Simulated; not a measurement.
# AlAs (singlet): from Hartree-Fock to the top rungs at distance Al1–As2 = 3.418 Å, cc-pVDZ

Aim: climb from Hartree-Fock through coupled cluster and multireference methods for AlAs (singlet) at one geometry and basis, and see what each rung misses.

Computed with an electronic-structure code, Gaussian basis. Level: cc-pVDZ, core rule «outside noble gas», up to 19 orbitals frozen.

The runs, in order: UHF; CCSD(T) on RHF; CCSD(T) on UHF; BCCD(T) on RHF; CISD; CCSDT(Q) on RHF; CCSDT(Q) on UHF; CCSDTQ on RHF; CASSCF and MRCISD+Q, 2 electrons in 2 orbitals; CASSCF and NEVPT2, 2 electrons in 2 orbitals; CASSCF and MRCISD+Q, 8 electrons in 8 orbitals; CASSCF and NEVPT4(SD), 8 electrons in 8 orbitals; CASSCF and NEVPT2, 8 electrons in 8 orbitals.

30 further runs of the same task are left out: 6 for a known fault of the program, 20 that didn't finish, 4 set aside as unsound or not needed.

### 1 What is computed

The geometry derives from a PBE0/def2-TZVP stationary point (not a proven minimum). One bond is set to the value named and the two fragments are kept rigid. No spin-orbit coupling is included. The filled d shell of As may be among the frozen orbitals whatever the setting's name suggests; the logs give the count.

2 atoms, charge 0, spin multiplicity 1.

Atoms are counted from 1 here; the program's logs count them from 0.

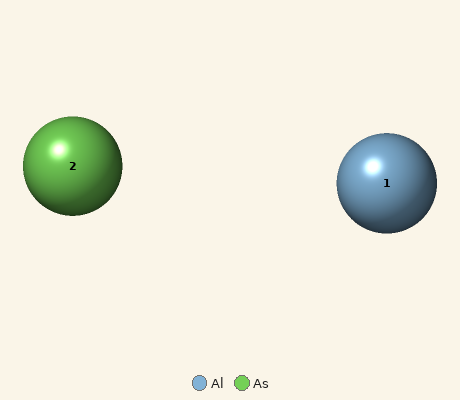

The structure; aluminium light blue, arsenic green; atoms are numbered from 1 in the order of the file.

Geometry (Å):

```csv
atom,x (Å),y (Å),z (Å)
Al1,0.0000,0.0000,0.0000
As2,0.0000,0.0000,3.4180
```

In the tables R marks a restricted determinant and U an unrestricted one; 'pair' is the active space of 2 electrons in 2 orbitals; 'valence' is the active space of 8 electrons in 8 orbitals; energies count from the table's Hartree-Fock row.

### 2 UHF

Input file in.yaml:

```yaml
crystal:
  periodic: [false, false, false]
  atoms:
    - {symbol: Al, position_ang: [0.000000, 0.000000, 0.000000]}
    - {symbol: As, position_ang: [0.000000, 0.000000, 3.418000]}
basis:
  gaussian: {orbitals: cc-pVDZ}
magnetization: {spin_polarized: true, initial_magnetization: 0}
hamiltonian: {xc: hf}
output: {orbitals: {seedname: orbitals}}
```

Started as:

```console
dft run in.yaml --threads 1 --pin off --events-out ev --progress --plain --max-ram 2393MiB
```

Log:

```text
Functional definition: HF
  name "HF"
  cite "Fock, Z. Phys. 61, 126 (1930) doi:10.1007/BF01340294"
  parent pbe
  exchange = exact_x
  correlation = 0
511 factors; integrals over basis functions are off by at most 6.3e-4 eV
mean field evaluation 1: about -67373.7312 eV, gradient 6.5e0 eV
mean field evaluation 2: about -67373.7316 eV, gradient 6.5e0 eV
mean field evaluation 4: about -67374.5062 eV, gradient 7.8e-1 eV
mean field evaluation 8: about -67374.5295 eV, gradient 1.1e-2 eV
mean field evaluation 16: about -67374.6471 eV, gradient 7.4e-1 eV
mean field evaluation 32: about -67375.9856 eV, gradient 5.4e-6 eV
mean field evaluation 64: about -67374.4847 eV, gradient 1.3e0 eV
mean field evaluation 96: about -67375.7665 eV, gradient 7.3e-1 eV
mean field evaluation 128: about -67375.9765 eV, gradient 2.1e-1 eV
mean field evaluation 160: about -67375.2655 eV, gradient 6.4e0 eV
mean field evaluation 192: about -67375.6121 eV, gradient 3.3e-1 eV
mean field evaluation 224: about -67375.6147 eV, gradient 6.2e-3 eV
mean field evaluation 256: about -67373.9944 eV, gradient 5.7e-1 eV
mean field evaluation 288: about -67374.3980 eV, gradient 3.5e0 eV
mean field evaluation 320: about -67375.9006 eV, gradient 1.8e0 eV
mean field -67375.98564287 eV, -2476.0218032923 hartree, gradient 5.1e-6 eV, S^2 1.439879; 11 other end points of the search recorded, 0 dependent functions left out
reference -67375.98564287 eV, -2476.0218032923 hartree; 23, 23 occupied and 22, 22 virtual orbitals, 511 factors
Total energy: -67375.98564287 eV, -2476.0218032923 hartree
```

Run time: 6.5 s. Hardware: 1 thread of Arm Neoverse V1, shared host.

From the report: ⟨S²⟩ of the determinant 1.440 (pure singlet: 0.00). The determinant is far from a pure spin state, so its energy mixes those of several spin states (harmless only where they are near-degenerate, as at dissociation).

The unrestricted solution breaks the spin symmetry, so the restricted determinant is unstable here.

### 3 CCSD(T) on RHF

Input file in.yaml:

```yaml
crystal:
  periodic: [false, false, false]
  atoms:
    - {symbol: Al, position_ang: [0.000000, 0.000000, 0.000000]}
    - {symbol: As, position_ang: [0.000000, 0.000000, 3.418000]}
basis:
  gaussian: {orbitals: cc-pVDZ}
magnetization: {spin_polarized: false}
correlation: {method: ccsd_t, electrons: outside_noble_gas}
```

Launched as before.

Log, shortened:

```text
Functional definition: HF
  name "HF"
  cite "Fock, Z. Phys. 61, 126 (1930) doi:10.1007/BF01340294"
  parent pbe
[...]
511 factors; integrals over basis functions are off by at most 6.3e-4 eV
[...]
mean field -67374.52946440 eV, -2475.9682897205 hartree, gradient 2.5e-6 eV, S^2 0.000000; 9 other end points of the search recorded, 0 dependent functions left out; unrestricted orbitals would lower it
[...]
determinant -67374.52946440 eV, -2475.9682897205 hartree, with singles and doubles -67378.77468340 eV, -2476.1242986412 hartree
determinant -67373.05798397 eV, -2475.9142138118 hartree, with singles and doubles -67377.57313027 eV, -2476.0801423781 hartree
[...]
unrestricted determinant -67375.98564287 eV, -2476.0218032922 hartree, S^2 1.4399
19 core orbitals not correlated: weight in the atoms' cores, before any rotation towards them, 1.000 or more for the frozen orbitals, at most 0.000 for the correlated occupied ones
reference -67374.52946440 eV, -2475.9682897205 hartree; 4, 4 occupied and 22, 22 virtual orbitals, 511 factors
second order -3.21788722 eV of doubles, -0.00000000 eV of singles
cycle   1  -4.24974507 eV  change   -4.5e-3 eV  update   1.1e-2
[...]
cycle  12  -4.28695977 eV  change    4.7e-7 eV  update   5.8e-6
perturbative correction -0.23893418 eV, -0.0087806690 hartree
Total energy: -67379.05535835 eV, -2476.1346132551 hartree
```

Wall time 11 s (1 thread of Arm Neoverse V1, shared host).

From the report: correlation -4.5259 eV; T1 0.034; largest double amplitude 0.19.

### 4 CCSD(T) on UHF

Edit in.yaml of step 3 so:

```diff
@@ -7,3 +7,3 @@
   gaussian: {orbitals: cc-pVDZ}
-magnetization: {spin_polarized: false}
+magnetization: {spin_polarized: true, initial_magnetization: 0}
 correlation: {method: ccsd_t, electrons: outside_noble_gas}
```

Launched as before.

Log, shortened:

```text
Functional definition: HF
  name "HF"
  cite "Fock, Z. Phys. 61, 126 (1930) doi:10.1007/BF01340294"
  parent pbe
[...]
511 factors; integrals over basis functions are off by at most 6.3e-4 eV
[...]
mean field -67375.98564287 eV, -2476.0218032923 hartree, gradient 8.2e-7 eV, S^2 1.439881; 38 other end points of the search recorded, 0 dependent functions left out
determinant -67375.98564287 eV, -2476.0218032923 hartree, with singles and doubles -67379.72214436 eV, -2476.1591171893 hartree
determinant -67375.70999330 eV, -2476.0116733574 hartree, with singles and doubles -67379.08799496 eV, -2476.1358126287 hartree
determinant -67375.61423952 eV, -2476.0081544709 hartree, with singles and doubles -67379.02122409 eV, -2476.1333588442 hartree
determinant -67375.49137159 eV, -2476.0036391575 hartree, with singles and doubles -67378.82272196 eV, -2476.1260640258 hartree
[...]
determinant -67375.98564287 eV, -2476.0218032923 hartree, with singles and doubles -67379.76422634 eV, -2476.1606636734 hartree
determinant -67375.89377031 eV, -2476.0184270379 hartree, with singles and doubles -67379.78836769 eV, -2476.1615508517 hartree
19 core orbitals not correlated: weight in the atoms' cores, before any rotation towards them, 1.000 or more for the frozen orbitals, at most 0.000 for the correlated occupied ones
reference -67375.89377031 eV, -2476.0184270379 hartree; 4, 4 occupied and 22, 22 virtual orbitals, 511 factors
second order -2.81280421 eV of doubles, -0.00000000 eV of singles
cycle   1  -3.89459636 eV  change    1.0e-6 eV  update   1.3e-5
cycle   2  -3.89459686 eV  change   -5.0e-7 eV  update   4.2e-6
perturbative correction -0.27273778 eV, -0.0100229287 hartree
WARN: the results are in doubt because among natural orbitals the method converges to other amplitudes
Total energy: -67380.06110495 eV, -2476.1715737613 hartree
In doubt: among natural orbitals the method converges to other amplitudes
```

It took 40 s on 1 thread of Arm Neoverse V1, shared host.

From the report: ⟨S²⟩ of the determinant 1.019 (pure singlet: 0.00); correlation -4.1673 eV; T1 0.029; largest double amplitude 0.27. The determinant is far from a pure spin state, so its energy mixes those of several spin states (harmless only where they are near-degenerate, as at dissociation). Mind the lines of doubt at the end of the log.

### 5 BCCD(T) on RHF

Input file in.yaml:

```yaml
crystal:
  periodic: [false, false, false]
  atoms:
    - {symbol: Al, position_ang: [0.000000, 0.000000, 0.000000]}
    - {symbol: As, position_ang: [0.000000, 0.000000, 3.418000]}
basis:
  gaussian: {orbitals: cc-pVDZ}
magnetization: {spin_polarized: false}
correlation: {method: bccd_t, electrons: outside_noble_gas}
```

Same command.

Log, shortened:

```text
Functional definition: HF
  name "HF"
  cite "Fock, Z. Phys. 61, 126 (1930) doi:10.1007/BF01340294"
  parent pbe
[...]
511 factors; integrals over basis functions are off by at most 6.3e-4 eV
[...]
mean field -67374.52946440 eV, -2475.9682897205 hartree, gradient 2.5e-6 eV, S^2 0.000000; 9 other end points of the search recorded, 0 dependent functions left out; unrestricted orbitals would lower it
[...]
determinant -67374.52946440 eV, -2475.9682897205 hartree, with singles and doubles -67378.77468340 eV, -2476.1242986412 hartree
determinant -67373.05798397 eV, -2475.9142138118 hartree, with singles and doubles -67377.57313027 eV, -2476.0801423781 hartree
[...]
unrestricted determinant -67375.98564287 eV, -2476.0218032922 hartree, S^2 1.4399
19 core orbitals not correlated: weight in the atoms' cores, before any rotation towards them, 1.000 or more for the frozen orbitals, at most 0.000 for the correlated occupied ones
reference -67374.52946440 eV, -2475.9682897205 hartree; 4, 4 occupied and 22, 22 virtual orbitals, 511 factors
second order -3.21788722 eV of doubles, -0.00000000 eV of singles
cycle   1  -4.22934577 eV  change    1.6e-2 eV  update   2.9e-2
[...]
cycle  15  -4.26480726 eV  change    1.4e-6 eV  update   6.6e-6
perturbative correction -0.25360621 eV, -0.0093198564 hartree
Total energy: -67379.04787787 eV, -2476.1343383529 hartree
```

It took 10 s on 1 thread of Arm Neoverse V1, shared host.

From the report: correlation -4.5184 eV; largest double amplitude 0.19.

### 6 CISD

Edit in.yaml of step 5 so:

```diff
@@ -7,3 +7,2 @@
   gaussian: {orbitals: cc-pVDZ}
-magnetization: {spin_polarized: false}
-correlation: {method: bccd_t, electrons: outside_noble_gas}
+correlation: {active_space: {ras: {orbitals: [4, 0, 22], electrons: 8, max_holes: 2, max_particles: 2}, fixed_orbitals: true}}
```

The command is unchanged.

Log:

```text
Functional definition: HF
  name "HF"
  cite "Fock, Z. Phys. 61, 126 (1930) doi:10.1007/BF01340294"
  parent pbe
  exchange = exact_x
  correlation = 0
511 factors; integrals over basis functions are off by at most 6.3e-4 eV
mean field evaluation 1: about -67373.7312 eV, gradient 9.2e0 eV
mean field evaluation 2: about -67373.7316 eV, gradient 9.2e0 eV
mean field evaluation 4: about -67374.5061 eV, gradient 1.1e0 eV
mean field evaluation 8: about -67374.5295 eV, gradient 5.9e-3 eV
mean field evaluation 16: about -67365.4119 eV, gradient 1.8e1 eV
mean field evaluation 32: about -67373.0120 eV, gradient 1.7e0 eV
mean field evaluation 64: about -67373.1758 eV, gradient 9.8e-1 eV
mean field evaluation 96: about -67372.3401 eV, gradient 9.7e0 eV
mean field -67374.52946440 eV, -2475.9682897205 hartree, gradient 2.5e-6 eV, S^2 0.000000; 9 other end points of the search recorded, 0 dependent functions left out
reference -67374.52946440 eV, -2475.9682897205 hartree; 23, 23 occupied and 22, 22 virtual orbitals, 511 factors
state -67378.38617099 eV, -2476.1100210733 hartree
Total energy: -67378.38617099 eV, -2476.1100210733 hartree
```

Run time: 2.5 s. Hardware: 1 thread of Arm Neoverse V1, shared host.

From the report: 2,923 determinants.

### 7 CCSDT(Q) on RHF

Input file in.yaml:

```yaml
crystal:
  periodic: [false, false, false]
  atoms:
    - {symbol: Al, position_ang: [0.000000, 0.000000, 0.000000]}
    - {symbol: As, position_ang: [0.000000, 0.000000, 3.418000]}
basis:
  gaussian: {orbitals: cc-pVDZ}
magnetization: {spin_polarized: false}
correlation: {method: ccsdt_q, electrons: outside_noble_gas}
```

Launched as before.

Log, shortened:

```text
Functional definition: HF
  name "HF"
  cite "Fock, Z. Phys. 61, 126 (1930) doi:10.1007/BF01340294"
  parent pbe
[...]
843 factors; integrals over basis functions are off by at most 2.3e-7 eV
[...]
mean field -67374.52946701 eV, -2475.9682898163 hartree, gradient 3.8e-6 eV, S^2 0.000000; 9 other end points of the search recorded, 0 dependent functions left out; unrestricted orbitals would lower it
determinant -67374.52946701 eV, -2475.9682898163 hartree, with singles and doubles -67378.77469831 eV, -2476.1242991889 hartree
determinant -67373.05802606 eV, -2475.9142153588 hartree, with singles and doubles -67377.57318104 eV, -2476.0801442438 hartree
[...]
unrestricted determinant -67375.98565235 eV, -2476.0218036405 hartree, S^2 1.4399
19 core orbitals not correlated: weight in the atoms' cores, before any rotation towards them, 1.000 or more for the frozen orbitals, at most 0.000 for the correlated occupied ones
reference -67374.52946701 eV, -2475.9682898163 hartree; 4, 4 occupied and 22, 22 virtual orbitals, 843 factors
second order -3.21791500 eV of doubles, -0.00000000 eV of singles
cycle   1  -3.81989355 eV  change   -6.0e-1 eV  update   1.2e-1
[...]
cycle  37  -4.69183794 eV  change    1.4e-7 eV  update   6.9e-7
perturbative correction -0.07248148 eV, -0.0026636454 hartree
Total energy: -67379.29378643 eV, -2476.1433753256 hartree
```

It took 14 s on 1 thread of Arm Neoverse V1, shared host.

From the report: correlation -4.7643 eV; T1 0.038; largest double amplitude 0.44.

### 8 CCSDT(Q) on UHF

Edit in.yaml of step 7 so:

```diff
@@ -7,3 +7,3 @@
   gaussian: {orbitals: cc-pVDZ}
-magnetization: {spin_polarized: false}
+magnetization: {spin_polarized: true, initial_magnetization: 0}
 correlation: {method: ccsdt_q, electrons: outside_noble_gas}
```

Same command.

Log, shortened:

```text
Functional definition: HF
  name "HF"
  cite "Fock, Z. Phys. 61, 126 (1930) doi:10.1007/BF01340294"
  parent pbe
[...]
843 factors; integrals over basis functions are off by at most 2.3e-7 eV
[...]
mean field -67375.98565235 eV, -2476.0218036406 hartree, gradient 1.9e-6 eV, S^2 1.439887; 39 other end points of the search recorded, 0 dependent functions left out
determinant -67375.98565235 eV, -2476.0218036406 hartree, with singles and doubles -67379.72215786 eV, -2476.1591176854 hartree
determinant -67375.71000733 eV, -2476.0116738729 hartree, with singles and doubles -67379.08800908 eV, -2476.1358131474 hartree
determinant -67375.61426583 eV, -2476.0081554375 hartree, with singles and doubles -67379.02124964 eV, -2476.1333597833 hartree
determinant -67375.49139978 eV, -2476.0036401937 hartree, with singles and doubles -67378.82275323 eV, -2476.1260651750 hartree
[...]
determinant -67375.98565235 eV, -2476.0218036406 hartree, with singles and doubles -67379.76423943 eV, -2476.1606641543 hartree
determinant -67375.89377609 eV, -2476.0184272502 hartree, with singles and doubles -67379.78838128 eV, -2476.1615513510 hartree
19 core orbitals not correlated: weight in the atoms' cores, before any rotation towards them, 1.000 or more for the frozen orbitals, at most 0.000 for the correlated occupied ones
reference -67375.89377604 eV, -2476.0184272482 hartree; 4, 4 occupied and 22, 22 virtual orbitals, 843 factors
second order -2.81282951 eV of doubles, -0.00000000 eV of singles
cycle   1  -3.40235728 eV  change   -5.9e-1 eV  update   1.1e-1
[...]
cycle  36  -4.50879355 eV  change    2.3e-7 eV  update   1.0e-7
perturbative correction -0.07058863 eV, -0.0025940845 hartree
WARN: the results are in doubt because among natural orbitals full CI differs from the method by +1.307 eV
Total energy: -67380.47315822 eV, -2476.1867164394 hartree
In doubt: among natural orbitals full CI differs from the method by +1.307 eV
```

Run time: 69 s. Hardware: 1 thread of Arm Neoverse V1, shared host.

From the report: ⟨S²⟩ of the determinant 1.019 (pure singlet: 0.00); correlation -4.5794 eV; T1 0.033; largest double amplitude 0.80. The determinant is far from a pure spin state, so its energy mixes those of several spin states (harmless only where they are near-degenerate, as at dissociation). Mind the lines of doubt at the end of the log.

### 9 CCSDTQ on RHF

Input file in.yaml:

```yaml
crystal:
  periodic: [false, false, false]
  atoms:
    - {symbol: Al, position_ang: [0.000000, 0.000000, 0.000000]}
    - {symbol: As, position_ang: [0.000000, 0.000000, 3.418000]}
basis:
  gaussian: {orbitals: cc-pVDZ}
magnetization: {spin_polarized: false}
correlation: {method: ccsdtq, electrons: outside_noble_gas}
```

Same command.

Log, shortened:

```text
Functional definition: HF
  name "HF"
  cite "Fock, Z. Phys. 61, 126 (1930) doi:10.1007/BF01340294"
  parent pbe
[...]
843 factors; integrals over basis functions are off by at most 2.3e-7 eV
[...]
mean field -67374.52946701 eV, -2475.9682898163 hartree, gradient 3.8e-6 eV, S^2 0.000000; 9 other end points of the search recorded, 0 dependent functions left out; unrestricted orbitals would lower it
determinant -67374.52946701 eV, -2475.9682898163 hartree, with singles and doubles -67378.77469831 eV, -2476.1242991889 hartree
determinant -67373.05802606 eV, -2475.9142153588 hartree, with singles and doubles -67377.57318104 eV, -2476.0801442438 hartree
[...]
unrestricted determinant -67375.98565235 eV, -2476.0218036405 hartree, S^2 1.4399
19 core orbitals not correlated: weight in the atoms' cores, before any rotation towards them, 1.000 or more for the frozen orbitals, at most 0.000 for the correlated occupied ones
reference -67374.52946701 eV, -2475.9682898163 hartree; 4, 4 occupied and 22, 22 virtual orbitals, 843 factors
second order -3.21791500 eV of doubles, -0.00000000 eV of singles
cycle   1  -3.81989355 eV  change   -6.0e-1 eV  update   1.2e-1
[...]
cycle  61  -4.75921979 eV  change   -4.6e-8 eV  update   6.0e-7
WARN: these amplitudes may be one of several solutions (largest doubles amplitude 0.51, level shift 0.00 eV)
Total energy: -67379.28868680 eV, -2476.1431879178 hartree
```

Run time: 92 s. Hardware: 1 thread of Arm Neoverse V1, shared host.

From the report: correlation -4.7592 eV; T1 0.038; largest double amplitude 0.51. The report flags that the cluster equations may have other roots.

### 10 CASSCF and MRCISD+Q, 2 electrons in 2 orbitals

Edit in.yaml of step 9 so:

```diff
@@ -7,3 +7,2 @@
   gaussian: {orbitals: cc-pVDZ}
-magnetization: {spin_polarized: false}
-correlation: {method: ccsdtq, electrons: outside_noble_gas}
+correlation: {method: fic_mrcisd_q, electrons: outside_noble_gas, active_space: {window: {electrons: 2, orbitals: 2}}}
```

Launched as before.

Log, shortened:

```text
Functional definition: HF
  name "HF"
  cite "Fock, Z. Phys. 61, 126 (1930) doi:10.1007/BF01340294"
  parent pbe
[...]
511 factors; integrals over basis functions are off by at most 6.3e-4 eV
[...]
mean field -67374.52946440 eV, -2475.9682897205 hartree, gradient 2.5e-6 eV, S^2 0.000000; 9 other end points of the search recorded, 0 dependent functions left out; unrestricted orbitals would lower it
reference -67374.52946440 eV, -2475.9682897205 hartree; 23, 23 occupied and 22, 22 virtual orbitals, 511 factors
state -67375.08514174 eV, -2475.9887104859 hartree
contracted CI cycle   1: correlation 0.00000000 eV, 0.0000000000 hartree, residual 1.14e1 eV
contracted CI cycle   2: correlation -3.49803297 eV, -0.1285503406 hartree, residual 2.07e0 eV
contracted CI cycle   3: correlation -3.64985952 eV, -0.1341298635 hartree, residual 7.08e-1 eV
[...]
contracted CI cycle   9: correlation -3.53427713 eV, -0.1298822889 hartree, residual 2.25e-2 eV
contracted CI cycle  10: correlation -3.53429515 eV, -0.1298829513 hartree, residual 7.74e-3 eV
contracted CI cycle  11: correlation -3.53429755 eV, -0.1298830392 hartree, residual 3.71e-3 eV
contracted CI cycle  12: correlation -3.53429821 eV, -0.1298830638 hartree, residual 2.15e-3 eV
contracted CI cycle  13: correlation -3.53429844 eV, -0.1298830720 hartree, residual 1.22e-3 eV
contracted CI cycle  14: correlation -3.53429851 eV, -0.1298830746 hartree, residual 6.88e-4 eV
contracted CI cycle  15: correlation -3.53429853 eV, -0.1298830753 hartree, residual 3.43e-4 eV
state -67375.02178928 eV, -2475.9863823260 hartree; corrected -67379.07543453 eV, -2476.1353510413 hartree
state -67375.08514174 eV, -2475.9887104859 hartree; corrected -67379.26726421 eV, -2476.1424006519 hartree
the orbitals are reached from a further start. From the first start the search ends at -67375.02178535 eV, -2475.9863821815 hartree
Total energy: -67379.26726421 eV, -2476.1424006519 hartree
```

Run time: 5.5 s. Hardware: 1 thread of Arm Neoverse V1, shared host.

From the report: 2 determinants; active occupations 1.00, 1.00.

### 11 CASSCF and NEVPT2, 2 electrons in 2 orbitals

Input file in.yaml:

```yaml
crystal:
  periodic: [false, false, false]
  atoms:
    - {symbol: Al, position_ang: [0.000000, 0.000000, 0.000000]}
    - {symbol: As, position_ang: [0.000000, 0.000000, 3.418000]}
basis:
  gaussian: {orbitals: cc-pVDZ}
correlation: {method: sc_nevpt2, electrons: outside_noble_gas, active_space: {window: {electrons: 2, orbitals: 2}}}
```

Launched as before.

Log, shortened:

```text
Functional definition: HF
  name "HF"
  cite "Fock, Z. Phys. 61, 126 (1930) doi:10.1007/BF01340294"
  parent pbe
[...]
511 factors; integrals over basis functions are off by at most 6.3e-4 eV
[...]
mean field -67374.52946440 eV, -2475.9682897205 hartree, gradient 2.5e-6 eV, S^2 0.000000; 9 other end points of the search recorded, 0 dependent functions left out; unrestricted orbitals would lower it
reference -67374.52946440 eV, -2475.9682897205 hartree; 23, 23 occupied and 22, 22 virtual orbitals, 511 factors
state -67375.08514174 eV, -2475.9887104859 hartree
state -67375.08514174 eV, -2475.9887104859 hartree; corrected -67378.23772380 eV, -2476.1045657397 hartree
state -67375.02178928 eV, -2475.9863823260 hartree
state -67375.02178928 eV, -2475.9863823260 hartree; corrected -67377.89882261 eV, -2476.0921113506 hartree
state -67375.08514174 eV, -2475.9887104859 hartree; corrected -67378.23772380 eV, -2476.1045657397 hartree
the orbitals are reached from a further start. From the first start the search ends at -67375.02178535 eV, -2475.9863821815 hartree
Total energy: -67378.23772380 eV, -2476.1045657397 hartree
```

It took 4.8 s on 1 thread of Arm Neoverse V1, shared host.

From the report: 2 determinants; active occupations 1.00, 1.00.

(Continued in part 2 of 2.)
